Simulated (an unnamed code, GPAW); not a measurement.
**Optical spectrum of NaTaS2 (model structure), level by level**

Aim: to see which settings the spectrum of NaTaS2 (model structure) depends on. The structure is a model built here, which may or may not match a known phase. It was built so: All Li replaced by Na and V replaced by Ta in the P-3m1 structure of LiVS2. The cell is first relaxed with the unnamed code.

Method: DFT, LDA, plane-wave PAW (GPAW data sets), scalar-relativistic, RPA, optical limit, in GPAW 26.7.0.

## Step 1: The structure

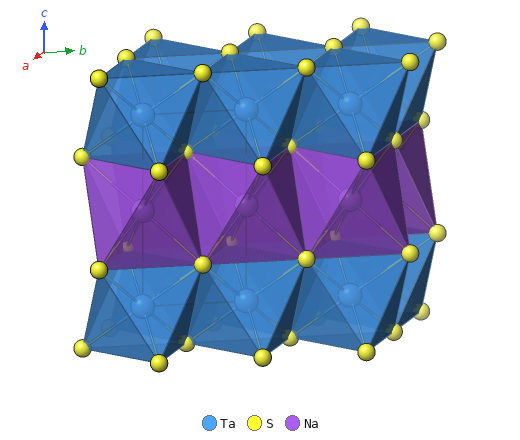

Start, viewed slightly off an axis; tantalum blue, sulfur yellow, sodium purple. 1×2×1 cells are drawn. Some periodic images of atoms are drawn too.

As a file:

```cif
data_structure
_symmetry_space_group_name_H-M 'P-3m1'
_symmetry_Int_Tables_number 164
_cell_length_a 3.7211
_cell_length_b 3.7211
_cell_length_c 6.7569
_cell_angle_alpha 90.000
_cell_angle_beta 90.000
_cell_angle_gamma 120.000
_cell_volume 81.02
loop_
_atom_site_label
_atom_site_type_symbol
_atom_site_symmetry_multiplicity
_atom_site_Wyckoff_symbol
_atom_site_fract_x
_atom_site_fract_y
_atom_site_fract_z
_atom_site_occupancy
Ta1 Ta 1 a 0.00000 0.00000 0.00000 1
S1 S 2 d 0.66667 0.33333 0.76500 1
Na1 Na 1 b 0.00000 0.00000 0.50000 1
```

## Step 2: Relaxation

The structure was built or cut out here, so it is relaxed before any spectrum is computed.

This step: DFT, LDA, plane-wave PAW, default files, scalar-relativistic, relaxation (unnamed code).

input.yaml

```yaml
crystal:
  lattice:
    - [3.72108381, 0.0, 0.0]
    - [-1.8605419, 3.22255311, 0.0]
    - [0.0, 0.0, 6.75691049]
  atoms:
    - { symbol: Ta, position: [0.0, 0.0, 0.0] }
    - { symbol: S, position: [0.66666667, 0.33333333, 0.765] }
    - { symbol: S, position: [0.33333333, 0.66666667, 0.235] }
    - { symbol: Na, position: [0.0, 0.0, 0.5] }
kpoints:
  mp_grid: { grid: [7, 7, 4] }
scf:
  occupations: { method: fermi_dirac, width: 0.05 }
hamiltonian:
  xc: lda
output:
  forces: true
  stress: true
  write_density: true
  write_potential: true
  elf: true
  volumetric_format: npy
relax:
  f_tol: 0.02
  max_steps: 50
  cell: {}
```

Launch:

```bash
> dft run input.yaml --threads 1 --pin off --max-ram 4096MiB --backend cpu --events-out ev --progress --plain --runs-dir out
```

Numbers of over 12 decimals in the logs are rounded to 6 here.

The log of the run:

```text
Engine: dft, aarch64-unknown-linux-gnu
Pseudopotentials: kind: paw
Pseudopotential: Ta, paw, valence charge 13, recommended cutoff 420 eV (normal), Ta.paw
Pseudopotential: S, paw, valence charge 6, recommended cutoff 420 eV (normal), S.paw
Pseudopotential: Na, paw, valence charge 9, recommended cutoff 420 eV (normal), Na.paw
Functional definition: SPW92
  exchange = slater_x
  correlation = pw_c
[...]
F+E_penalty+E_count = -12892.87900700 eV   max|allowed force component| = 3.146e-3 eV/Å   (the final SCF, on the basis selected at the relaxed cell)
  cell:  # Å, volume = 68.3091 Å³
    - [3.346108, -2.595851289246062e-9, 0]
    - [-1.673054, 2.897814, 0]
    - [0, 0, 7.044793]
  atoms:
    - { symbol: Ta, position: [0, 0, 0.0] }
    - { symbol: S, position: [0.666667, 0.333333, 0.780433] }
    - { symbol: S, position: [0.333333, 0.666667, 0.219567] }
    - { symbol: Na, position: [0, 0, 0.5] }
[key lines of the parts left out:]
SCF converged after 6 iterations
Free energy (F): -12892.879007 eV
Fermi energy:    11.196813 eV
P = ⅓ Tr σ = -0.0387 GPa (-0.387 kbar)
```

Elapsed: 18 s, on 1 thread of Arm Neoverse V2, shared host; peak memory 0.36 GiB.

The steps of the relaxation:

```csv
step,energy less that of the first step (eV),largest force component (eV/Å),pressure (GPa),volume (Å³)
1,0.0000,1.9860,-15.78,81.02
2,-0.8829,0.6793,-1.41,71.70
3,-1.1260,0.0565,0.97,67.61
4,-1.1340,0.0780,0.16,67.92
5,-1.1350,0.0230,0.09,68.28
6,-1.1350,0.0032,-0.04,68.31
7*,-1.1342,0.0031,-0.04,68.31
```

Relaxation steps marked * repeat the geometry before them on a plane-wave basis chosen anew for their cell, so energy and pressure can jump there.

The run keeps the 12 symmetry operations that it works with, so distortions that break them were not tested.

```csv
"conventional cell, symmetrised",before,after,change
a (Å),3.721,3.346,-10.1 %
b (Å),3.721,3.346,-10.1 %
c (Å),6.757,7.045,+4.3 %
volume (Å³/atom),20.26,17.08,-15.7 %
```

The atoms that moved most (Å, as changes of fractional coordinates times the final cell):

```csv
atom,dx,dy,dz,length
S2,0.000,0.000,0.109,0.109
S3,0.000,0.000,-0.109,0.109
```

The relaxed structure:

```
Ta S Na
1.0
     3.34611    0.00000    0.00000
    -1.67305    2.89781    0.00000
     0.00000    0.00000    7.04479
Ta S Na
1 2 1
Direct
  0.00000 0.00000 0.00000
  0.66667 0.33333 0.78043
  0.33333 0.66667 0.21957
  0.00000 0.00000 0.50000
```

The relaxation ends with a largest force component of 0.0031 eV/Å and a pressure of -0.04 GPa.

## Step 3: Ground state

The self-consistent density comes first; it also tells whether there is a gap, which decides the occupations and the need for a Drude term.

This step: DFT, LDA, plane-wave PAW (GPAW data sets), scalar-relativistic, ground state (GPAW 26.7.0).

gs.py

```python
from ase import Atoms
from ase.dft.bandgap import bandgap
from gpaw import GPAW, PW, FermiDirac

atoms = Atoms(['Ta', 'S', 'S', 'Na'],
              cell=[[3.34610753, 0.00000000, 0.00000000],
                    [-1.67305376, 2.89781412, 0.00000000],
                    [0.00000000, 0.00000000, 7.04479322]],
              scaled_positions=[[1.00000000, 0.00000000, 0.00000000],
                                [0.66666667, 0.33333333, 0.78043282],
                                [0.33333333, 0.66666667, 0.21956718],
                                [0.00000000, 0.00000000, 0.50000000]],
              pbc=[True, True, True])
atoms.calc = GPAW(mode=PW(450), xc='LDA', kpts={'size': (8, 8, 3), 'gamma': True},
                  occupations=FermiDirac(0.05), maxiter=150, txt='gs.txt')
print('energy (eV)', atoms.get_potential_energy())
print('Fermi level (eV)', atoms.calc.get_fermi_level())
print('valence electrons', atoms.calc.get_number_of_electrons())
print('gap (eV)', bandgap(atoms.calc, output=None)[0])
print('direct gap (eV)', bandgap(atoms.calc, direct=True, output=None)[0])
atoms.calc.write('gs.gpw')
```

Launch:

```bash
> OMP_NUM_THREADS=1 python gs.py
```

The log of the run:

```text
__  _  _
 | _ |_)|_||  |
 |__||  | ||/\| - 26.7.0

Versions:
  Python: 3.12.14
  ASE:    3.29.0
  Numpy:  2.5.5
  Scipy:  1.18.1
  Libxc:  7.0.0

Input parameters:
  mode=PW(ecut=450.000000),
  kpts=MonkhorstPack(size=(8, 8, 3), gamma=True),
  maxiter=150,
  occupations=Occupations(name='fermi-dirac', width=0.05, fixmagmom=False),
  xc=XC(name='LDA')

Diagonalizing LCAO Hamiltonian
Converting LCAO to pw mode

[...]
| band index |      eig [eV] | occ [0-2] |
|          0 |       -60.432 |     2.000 |
|        ... |               |           |
|         10 |         3.949 |     2.000 |
|         11 |         3.949 |     2.000 |
[...]
|         22 |        14.979 |     0.000 |
|         23 |        17.772 |     0.000 |

No gap
No difference between direct/indirect transitions

--- standard output ---
energy (eV) -26.318020
Fermi level (eV) 8.175808
valence electrons 32.0
gap (eV) 0.0
direct gap (eV) 0.0
[key lines of the parts left out:]
Converged in 9 steps
Free energy:     -26.325203
dipole moment: (-7.585257, -13.138050, -25.303791)  # |e|*Ang
```

This step gave:

| Property | Result |
| --- | --- |
| energy | -26.32 eV |
| Fermi energy | 8.176 eV |
| electrons | 32 |

There are states at the Fermi level within the smearing, so the occupations stay smeared and the carriers get a Drude term.

## Step 4: Bands for the response

At the fixed density, many empty bands are solved on the mesh of the response, since the spectrum sums over them.

This step: DFT, LDA, plane-wave PAW (GPAW data sets), scalar-relativistic, bands at fixed density (GPAW 26.7.0).

nscf.py

```python
from ase.dft.bandgap import bandgap
from gpaw import GPAW, FermiDirac

calc = GPAW('gs.gpw').fixed_density(kpts={'size': (12, 12, 6), 'gamma': True}, nbands=56, convergence={'bands': 50},
                                    occupations=FermiDirac(0.05), txt='nscf.txt')
print('gap (eV)', bandgap(calc, output=None)[0])
print('direct gap (eV)', bandgap(calc, direct=True, output=None)[0])
print('top band over the Fermi level (eV)', min(calc.get_eigenvalues(kpt=k)[49] for k in range(len(calc.get_ibz_k_points()))) - calc.get_fermi_level())
calc.write('full.gpw', mode='all')
```

Launch:

```bash
> OMP_NUM_THREADS=1 python nscf.py
```

The log of the run:

```text
Diagonalizing LCAO Hamiltonian
Converting LCAO to pw mode
convergence criteria:
- Maximum integral of absolute [eigenst]ate change: 4e-08 eV^2 / valence electron
maximum number of iterations: 150

SCF iterations
|iter     |      energy | eigst |  dens |
|iter:   1||             | +3.33 |       |
|iter:   2||             | +2.14 |       |
|iter:   3||             | +1.05 |       |
[...]
|iter:  10||             | -6.06 |       |
|iter:  11||             | -6.87 |       |
|iter:  12||             | -7.43c|       |
SCF steps: 12
  __  _  _
 | _ |_)|_||  |
 |__||  | ||/\| - 26.7.0

Versions:
  Python: 3.12.14
  ASE:    3.29.0
  Numpy:  2.5.5
  Scipy:  1.18.1
  Libxc:  7.0.0

Input parameters:
  mode=PW(ecut=450.000000),
  convergence={'bands': 50},
  gpts=array([18, 18, 35]),
  kpts=MonkhorstPack(size=(12, 12, 6), gamma=True),
  maxiter=150,
  nbands=56,
  occupations=Occupations(name='fermi-dirac', width=0.05, fixmagmom=False),
  parallel={},
  xc=XC(name='LDA')

--- standard output ---
gap (eV) 0.0
direct gap (eV) 0.0
top band over the Fermi level (eV) 25.705926
```

## Step 5: Dielectric function, RPA

Local fields let the induced charge screen the field inside the cell, which as a rule lowers ε, most along directions where the density is uneven.

This step: DFT, LDA, plane-wave PAW (GPAW data sets), scalar-relativistic, RPA, optical limit (GPAW 26.7.0).

df.py

```python
from gpaw.response.df import DielectricFunction

df = DielectricFunction('full.gpw', frequencies={'type': 'nonlinear', 'domega0': 0.03, 'omega2': 8},
                        ecut=30,
                        eta=0.15,
                        nbands=50,
                        rate=0.2,
                        txt='df.txt')
for direction in ['x', 'z']:
    df.get_dielectric_function(xc='RPA', direction=direction, filename=f'df_{direction}.csv')
```

Launch:

```bash
> OMP_NUM_THREADS=1 python df.py
```

The log of the run:

```text
Using integrator: PointIntegrator
NonLinearFrequencyDescriptor(from 0.000 to 98.221 eV, 539 points)
Nonperiodic BCs:  [False False False]
Using integrator: PointIntegrator
NonLinearFrequencyDescriptor(from 0.000 to 98.221 eV, 539 points)
Nonperiodic BCs:  [False False False]
Using integrator: PointIntegrator

Calculating chi0 body with:
    Ground state adapter containing:
    Number of spins: 1
    Number of kpoints: 864
    Number of irreducible kpoints: 436
    Number of completely occupied states: 15
    Number of partially occupied states: 18

[...]
Integral kind: spectral function wings

Calculating drude chi0 with:
    Number of frequency points:539
    Plasma frequency decay rate: 0.2 eV

    Ground state adapter containing:
    Number of spins: 1
    Number of kpoints: 864
    Number of irreducible kpoints: 436
    Number of completely occupied states: 15
    Number of partially occupied states: 18

Symmetries of q_c:
    Direct symmetries (Uq -> q): 2
    Indirect symmetries (TUq -> q): 0
In total 2 allowed symmetries.

436 groups of equivalent kpoints. 49.537037% reduction.

Integral kind: intraband
Plasma frequency:
[[4.6 +0.j 0.01-0.j 0.  +0.j]
 [0.01-0.j 4.6 -0.j 0.  +0.j]
 [0.  +0.j 0.  +0.j 1.91+0.j]]
```

This step gave:

| Property | Result |
| --- | --- |
| centre of weight of the strongest loss peak in the window | 20.70 eV |

Sum at mesh points, not converged in k. Table of Im ε by photon energy; read off at these points:

| photon energy (eV) | E ∥ x | E ∥ z |
| --- | --- | --- |
| 2.50 | 4.11 | 2.51 |
| 5.00 | 5.87 | 2.19 |
| 5.82 | 7.89 | 3.55 |
| 7.50 | 5.97 | 4.60 |
| 10.00 | 3.51 | 4.73 |
| 12.50 | 1.78 | 2.13 |
| 15.00 | 1.29 | 1.57 |
| 17.50 | 0.739 | 1.11 |
| 20.00 | 0.437 | 0.899 |
| 22.50 | 0.274 | 0.489 |
| 25.00 | 0.215 | 0.256 |

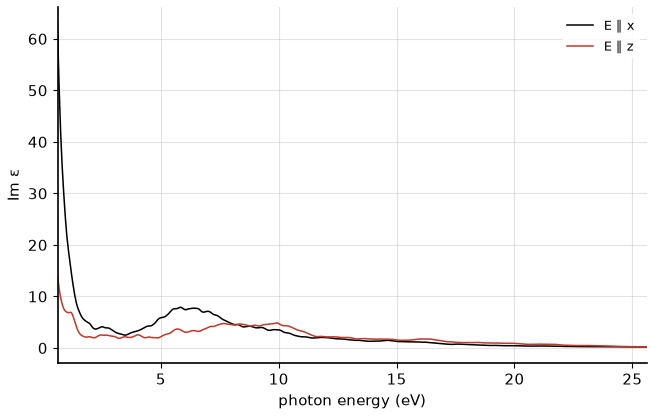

Im ε against photon energy.

The Im ε (E ∥ x) has a distinct peak at 5.82 eV. 

## Step 6: Broadening, 0.5 eV

The broadening is typed; it stands in for lifetimes and for the finite mesh, and it sets peak heights.

df.py

```python
from gpaw.response.df import DielectricFunction

df = DielectricFunction('full.gpw', frequencies={'type': 'nonlinear', 'domega0': 0.03, 'omega2': 8},
                        ecut=30,
                        eta=0.5,
                        nbands=50,
                        rate=0.2,
                        txt='df.txt')
for direction in ['x']:
    df.get_dielectric_function(xc='RPA', direction=direction, filename=f'df_{direction}.csv')
```

Launch:

```bash
> OMP_NUM_THREADS=1 python df.py
```

The log of the run:

```text
Using integrator: PointIntegrator
NonLinearFrequencyDescriptor(from 0.000 to 98.221 eV, 539 points)
Nonperiodic BCs:  [False False False]
Using integrator: PointIntegrator
NonLinearFrequencyDescriptor(from 0.000 to 98.221 eV, 539 points)
Nonperiodic BCs:  [False False False]
Using integrator: PointIntegrator

Calculating chi0 body with:
    Ground state adapter containing:
    Number of spins: 1
    Number of kpoints: 864
    Number of irreducible kpoints: 436
    Number of completely occupied states: 15
    Number of partially occupied states: 18

[...]
Integral kind: spectral function wings

Calculating drude chi0 with:
    Number of frequency points:539
    Plasma frequency decay rate: 0.2 eV

    Ground state adapter containing:
    Number of spins: 1
    Number of kpoints: 864
    Number of irreducible kpoints: 436
    Number of completely occupied states: 15
    Number of partially occupied states: 18

Symmetries of q_c:
    Direct symmetries (Uq -> q): 2
    Indirect symmetries (TUq -> q): 0
In total 2 allowed symmetries.

436 groups of equivalent kpoints. 49.537037% reduction.

Integral kind: intraband
Plasma frequency:
[[4.6 +0.j 0.01-0.j 0.  +0.j]
 [0.01-0.j 4.6 -0.j 0.  +0.j]
 [0.  +0.j 0.  +0.j 1.91+0.j]]
```

Numbers from this step:

```
centre of weight of the strongest loss peak in the window : 20.72 eV
```

The runs together. Im ε against photon energy; read off at these points:

| photon energy (eV) | base run | broadening, 0.5 eV |
| --- | --- | --- |
| 2 | 4.64 | 5.52 |
| 4 | 3.29 | 3.65 |
| 6 | 7.50 | 6.71 |
| 8 | 4.74 | 4.76 |
| 10 | 3.51 | 3.22 |
| 12 | 2.03 | 1.99 |
| 14 | 1.33 | 1.41 |
| 16 | 1.15 | 1.13 |
| 18 | 0.672 | 0.699 |
| 20 | 0.437 | 0.463 |
| 22 | 0.319 | 0.343 |
| 24 | 0.257 | 0.270 |

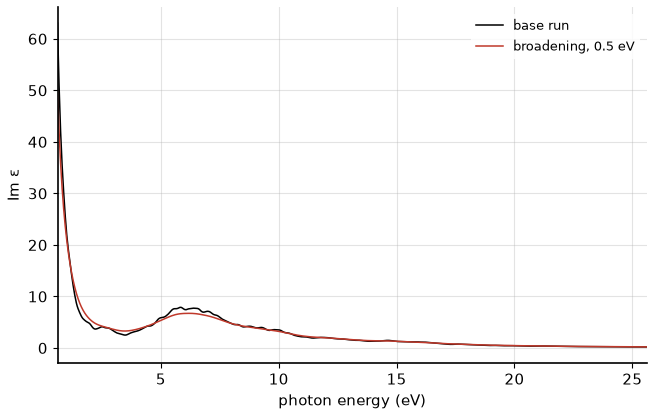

Im ε against photon energy.

The centre of weight of the strongest loss peak stays at 20.7 eV.

## Step 7: Carrier damping, 0.4 eV

The Drude term's damping is changed.

Edit df.py of step 6 so:

```diff
@@ -4,5 +4,5 @@
                         ecut=30,
-                        eta=0.5,
+                        eta=0.15,
                         nbands=50,
-                        rate=0.2,
+                        rate=0.4,
                         txt='df.txt')
```

Launch:

```bash
> OMP_NUM_THREADS=1 python df.py
```

The log of the run:

```text
Using integrator: PointIntegrator
NonLinearFrequencyDescriptor(from 0.000 to 98.221 eV, 539 points)
Nonperiodic BCs:  [False False False]
Using integrator: PointIntegrator
NonLinearFrequencyDescriptor(from 0.000 to 98.221 eV, 539 points)
Nonperiodic BCs:  [False False False]
Using integrator: PointIntegrator

Calculating chi0 body with:
    Ground state adapter containing:
    Number of spins: 1
    Number of kpoints: 864
    Number of irreducible kpoints: 436
    Number of completely occupied states: 15
    Number of partially occupied states: 18

[...]
Integral kind: spectral function wings

Calculating drude chi0 with:
    Number of frequency points:539
    Plasma frequency decay rate: 0.4 eV

    Ground state adapter containing:
    Number of spins: 1
    Number of kpoints: 864
    Number of irreducible kpoints: 436
    Number of completely occupied states: 15
    Number of partially occupied states: 18

Symmetries of q_c:
    Direct symmetries (Uq -> q): 2
    Indirect symmetries (TUq -> q): 0
In total 2 allowed symmetries.

436 groups of equivalent kpoints. 49.537037% reduction.

Integral kind: intraband
Plasma frequency:
[[4.6 +0.j 0.01-0.j 0.  +0.j]
 [0.01-0.j 4.6 -0.j 0.  +0.j]
 [0.  +0.j 0.  +0.j 1.91+0.j]]
```

This step gave:

```
centre of weight of the strongest loss peak in the window : 20.71 eV
```

(Part 1 of 2 ends here.)

[Machine, clock and banner lines and Python warnings are left out of the logs.]

[Logs are printed without paths, hosts, clocks, repeated set-up lines and the standing remarks that a program may print on its own settings, such as how far it seeks lower states.]

[Hosts, paths, dates, database ids (printed as entryN), source tags and the programs' standing remarks are cut or masked in the printed files.]
